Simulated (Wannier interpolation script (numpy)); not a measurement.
# Spin Hall conductivity of SbAs by two programs

SbAs (space group R3m, No. 160); a = 4.065 Å and c = 11.150 Å. The same cell went through two programs with PBE and spin–orbit coupling: the unnamed code with PAW potentials and a cutoff of 699 eV, Quantum ESPRESSO with norm-conserving potentials and 776 eV. Both sets of Wannier functions (4 × 4 × 4 k-points) were summed by one script, so the plot compares the states and their Wannier functions, not the sum. Here σ^z_xy means spin along z carried along x by a field along y, in units of (ħ/e) S/cm; papers that use ħ/2e print twice the number. Here x lies along a and z along c.

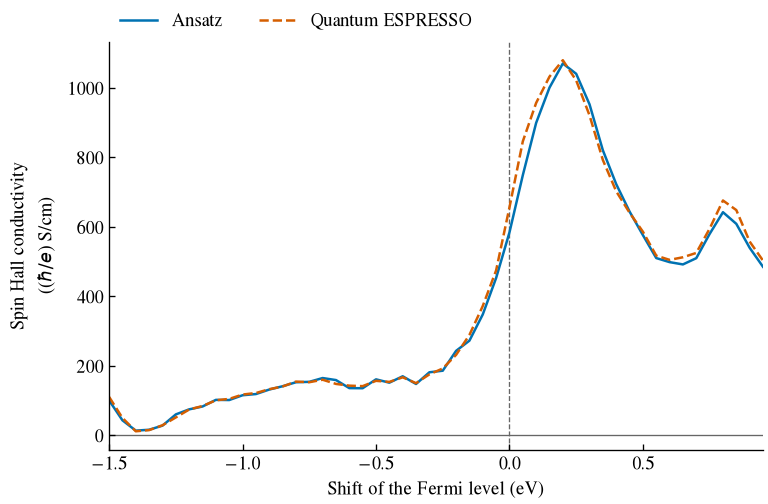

At the Fermi level the spin Hall conductivity σ^z_xy is 584 with the unnamed code and 656 (ħ/e) S/cm with Quantum ESPRESSO. Over the range shown the curves lie at most 97 (ħ/e) S/cm apart, at +0.05 eV, or 9 % of the largest value. Only the intrinsic part is computed, which comes from the bands of the perfect crystal; scattering at impurities adds to it in experiment.

Measured cost of this study's runs, whether or not they are used above (PBE, spin-orbit, SbAs, 2 atoms), on shared hosts:

| program | run | k-mesh | cutoff | hardware | wall time |
| --- | --- | --- | --- | --- | --- |
| Wannier interpolation script | sums over meshes up to 92×92×92 | 4×4×4 | 699.3 eV | 2 threads of Arm Neoverse V2 | 31 s |
| Quantum ESPRESSO's pw.x | SCF | 6×6×6 | 775.5 eV | 2 MPI ranks of Arm Neoverse V2 | 61 s |
| Quantum ESPRESSO's pw.x | states at fixed density | 4×4×4 | 775.5 eV | 2 MPI ranks of Arm Neoverse V2 | 1.9 min |
| Wannier interpolation script | sums over meshes up to 92×92×92 | 4×4×4 | 775.5 eV | 2 threads of Arm Neoverse V2 | 39 s |

Each time is that of one step. Some steps read the files of earlier runs, which need not all be listed here.
